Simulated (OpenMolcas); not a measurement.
**quartet OH at 3 levels**

We compute a comparison of 3 runs (UB3LYP/pcseg-0, UPBE/pcseg-0, UPBE0/pcseg-0) of quartet OH. 

Program for the calculation: OpenMolcas 26.06.

**What is known from experiment.**

The best established values for the free radical concern the A ²Σ⁺–X ²Π transition. Comb-referenced laser-induced fluorescence on a cold molecular beam puts the v = 0 origin of A at 971954529.2 MHz for ¹⁶OH and at 973940524.8 MHz for ¹⁶OD, the latter with errors of 0.021 and 0.062 MHz [1]. These are origins of an effective Hamiltonian written in N². The stretch is softer in A than in X, so zero-point energy lowers the origin by roughly 280 cm⁻¹ in OH and 200 cm⁻¹ in OD relative to the difference between the potential minima.

For OD, a fit to earlier term values gives 32528.873 cm⁻¹, counted from the lowest X level [2]. This is about 42 cm⁻¹ above the beam value because the zero of energy differs.

The rotational constants of A (v = 0) are 508601.5809 ± 0.0053 MHz for OH and 271124.841 ± 0.013 MHz for OD [1]. For X (v = 0), a global fit from earlier work gives 555661.4693 and 296158.6891 MHz [1], while another set based on earlier data has 18.5504 and 9.8831 cm⁻¹ [2]. The two OH values differ by about 0.016 cm⁻¹, probably through the form of the Hamiltonian. The spin-orbit constant of X in OH, also from earlier data, is −139.0746 cm⁻¹ [2].

Hyperfine constants of A (v = 0) come from fits that join the beam lines to earlier splittings. For the proton, b_F is 772.077 ± 0.026 MHz and c is 161.732 ± 0.068 MHz; for the deuteron they are 118.468 ± 0.020 and 24.863 ± 0.056 MHz, with eQq₀ = 0.277 ± 0.026 MHz [1]. The ratios of H to D, near 6.5, are those expected from the nuclear moments.

The D ²Σ⁻ state was measured by vacuum-ultraviolet Fourier-transform absorption in discharges through water vapour and helium. Counted from the lowest X level, its v = 0 and v = 1 origins are 81798.3457 ± 0.0084 and 84361.745 ± 0.033 cm⁻¹ in OH, and 81904.8700 ± 0.0092 and 83813.5024 ± 0.0059 cm⁻¹ in OD [2]. The vibrational intervals are thus 2563.40 and 1908.63 cm⁻¹. In OD, B is 8.22893 ± 0.00045 cm⁻¹ for v = 0 and 8.0568 ± 0.0059 cm⁻¹ for v = 1 [2].

Matrix values are less direct. The OH stretch lies at 3548.5 cm⁻¹ in irradiated, carbon-doped solid argon at 10 K [4]. A harmonic frequency for the free radical should be roughly 190 cm⁻¹ higher, mostly through anharmonicity, with some 20 cm⁻¹ due to the matrix. In solid neon at 7 K, OH from photolysed trace water shows sharp lines at 308 and 283 nm [3], which match the 0–0 and 1–0 bands of A–X.

The most doubtful value for structural comparison is B = 15.201 ± 0.014 cm⁻¹ for D (v = 0) in OH, a locally perturbed level fitted with higher-order terms [2]. It is about two per cent below what mass scaling from OD gives.

Sources

[1] "Precision spectra of $A\, ^2\Sigma^+,v'=0 \leftarrow X\, ^2\Pi_{3/2},v''=0,J''=3/2$ transitions in $^{16}$OH and $^{16}$OD" (2018, arXiv:1805.10194)
[2] "High-resolution one-photon absorption spectroscopy of the $D\,{}^2\Sigma^- \leftarrow X\,{}^2\Pi$ system of radical OH and OD" (2017, arXiv:1709.02509)
[3] "Can neutral and ionized PAHs be carriers of the UV extinction bump and the diffuse interstellar bands?" (2011, arXiv:1108.2972)
[4] "Laboratory experiments on the low temperature formation of carbonaceous grains in the ISM" (2017, arXiv:1710.08445)

The runs below aren't set against these values.

### Step 1. The system as given

OH has 2 atoms, charge 0, and is taken as a quartet. SMILES of the parent species: `[OH]`. The shape is that of a GFN2-xTB optimisation. That shape belongs to the parent species and isn't relaxed for this state.

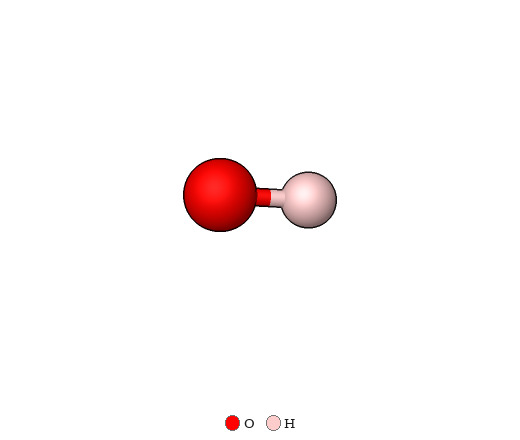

The structure, seen from a chosen angle (oxygen red, hydrogen pink).

### Step 2. A single-point energy at UB3LYP/pcseg-0 (run 1)

Input file mol.xyz:

```xyz
2

O      0.411770    -0.131830     0.212430
H     -0.411770     0.131830    -0.212430
```

Input file mol.inp:

```
>>> EXPORT MOLCAS_PRINT=2

&GATEWAY
  BasLib=$CurrDir
  Coord=mol.xyz
  Basis=pcseg-0
  Group=NoSym

&SEWARD
  GridInput
  Grid=UltraFine
  End of Grid

&SCF
  UHF
  Spin=4
  KSDFT=B3LYP
  Thresholds=1e-10 1e-07 1e-07 1e-05
  PrOrbitals=1 1
```

The basis set pcseg-0 is read from a file made from the Basis Set Exchange's data (not shown).

Run with:

```
export MOLCAS_MEM=1860
pymolcas mol.inp > mol.log
```

Output:

```text
--- Start Module: gateway ---
[...]
--- Stop Module: gateway /rc=_RC_ALL_IS_WELL_ ---
--- Start Module: seward ---
[...]
      Basis functions           11
--- Stop Module: seward /rc=_RC_ALL_IS_WELL_ ---
--- Start Module: scf ---
[...]
       Convergence after  12 Iterations
[...]
::    Total KS-DFT energy                             -75.2100493863
[...]
      Total spin, S                                     1.5003943469
[...]
      Total electronic charge=    9.000000
      Total            charge=   -0.000000
[...]
      Dipole Moment (debye):
      Origin of the operator (angstrom)=    0.3630   -0.1162    0.1872
                   X=  2.2612E+00               Y= -7.2393E-01               Z=  1.1665E+00           Total=  2.6453E+00
      Quadrupole Moment (debye*angstrom):
[...]
--- Stop Module: scf /rc=_RC_ALL_IS_WELL_ ---
[...]
```

Wall time 3.6 s (1 thread of Arm Neoverse V1, shared host); peak memory 0.37 GiB.

### Step 3. The energy at UPBE/pcseg-0 (run 2)

mol.xyz is that of step 2.

Input file mol.inp:

```
* HO Kohn-Sham DFT
>>> EXPORT MOLCAS_PRINT=2
&GATEWAY
BasLib = $CurrDir
Coord = mol.xyz
Basis = pcseg-0
Group = NoSym
&SEWARD
GridInput
Grid=UltraFine
End of Grid
&SCF
UHF
Spin = 4
KSDFT = PBE
Thresholds = 1e-10 1e-07 1e-07 1e-05
PrOrbitals = 1 1
```

The basis set pcseg-0 is read from a file made from the Basis Set Exchange's data (not shown).

Run with:

```
export MOLCAS_MEM=1860
pymolcas mol.inp > mol.log
```

Output:

```text
--- Start Module: gateway ---
[...]
--- Stop Module: gateway /rc=_RC_ALL_IS_WELL_ ---
--- Start Module: seward ---
[...]
      Basis functions           11
--- Stop Module: seward /rc=_RC_ALL_IS_WELL_ ---
--- Start Module: scf ---
[...]
       Convergence after  12 Iterations
[...]
::    Total KS-DFT energy                             -75.1240974154
[...]
      Total spin, S                                     1.5002638070
[...]
      Total electronic charge=    9.000000
      Total            charge=   -0.000000
[...]
      Dipole Moment (debye):
      Origin of the operator (angstrom)=    0.3630   -0.1162    0.1872
                   X=  2.2843E+00               Y= -7.3134E-01               Z=  1.1785E+00           Total=  2.6724E+00
      Quadrupole Moment (debye*angstrom):
[...]
--- Stop Module: scf /rc=_RC_ALL_IS_WELL_ ---
[...]
```

Wall time 3.3 s (1 thread of Arm Neoverse V1, shared host); peak memory 0.37 GiB.

### Step 4. A single-point energy at UPBE0/pcseg-0 (run 3)

mol.xyz is that of step 3.

Input file mol.input:

```
&GATEWAY
 BasLib = $CurrDir
 Coord = mol.xyz
 Basis = pcseg-0
 Group = NoSym

&SEWARD
 GridInput
 Grid=UltraFine
 End of Grid

&SCF
 UHF
 Spin = 4
 KSDFT = PBE0
 Thresholds = 1e-10 1e-07 1e-07 1e-05
 PrOrbitals = 1 1
```

The basis set pcseg-0 is read from a file made from the Basis Set Exchange's data (not shown).

Run with:

```
export MOLCAS_MEM=1860
pymolcas mol.input > mol.log
```

Output:

```text
--- Start Module: gateway ---
[...]
--- Stop Module: gateway /rc=_RC_ALL_IS_WELL_ ---
--- Start Module: seward ---
[...]
      Basis functions           11
--- Stop Module: seward /rc=_RC_ALL_IS_WELL_ ---
--- Start Module: scf ---
[...]
       Convergence after  12 Iterations
[...]
::    Total KS-DFT energy                             -75.1316166317
[...]
      Total spin, S                                     1.5004200570
[...]
      Total electronic charge=    9.000000
      Total            charge=   -0.000000
[...]
      Dipole Moment (debye):
      Origin of the operator (angstrom)=    0.3630   -0.1162    0.1872
                   X=  2.2615E+00               Y= -7.2404E-01               Z=  1.1667E+00           Total=  2.6458E+00
      Quadrupole Moment (debye*angstrom):
[...]
--- Stop Module: scf /rc=_RC_ALL_IS_WELL_ ---
[...]
```

Run time: 3.3 s. Hardware: 1 thread of Arm Neoverse V1, shared host; peak memory 0.37 GiB.

### Step 5. Overview of the runs

```
run           level  energy (Eh)  dipole moment (D)  HOMO energy (eV)   ⟨S²⟩  wall time
  1  UB3LYP/pcseg-0   -75.210049               2.65             -1.37  3.752      3.6 s
  2    UPBE/pcseg-0   -75.124097               2.67             -0.50  3.751      3.3 s
  3   UPBE0/pcseg-0   -75.131617               2.65             -1.70  3.752      3.3 s
```

### Step 6. Results

| quantity | value |
| --- | --- |
| run 3: total energy | -75.13162 Eh |
| run 3: dipole moment | 2.65 D |
| run 3: HOMO energy (highest over α and β) | -1.70 eV |
| run 3: ⟨S²⟩ | 3.752 |

What this shows: The dipole moment (its size) runs from 2.65 D (UB3LYP/pcseg-0) to 2.67 D (UPBE/pcseg-0). Totals of different functionals can't be ranked against each other. All runs together took 10 s, the longest 3.6 s.
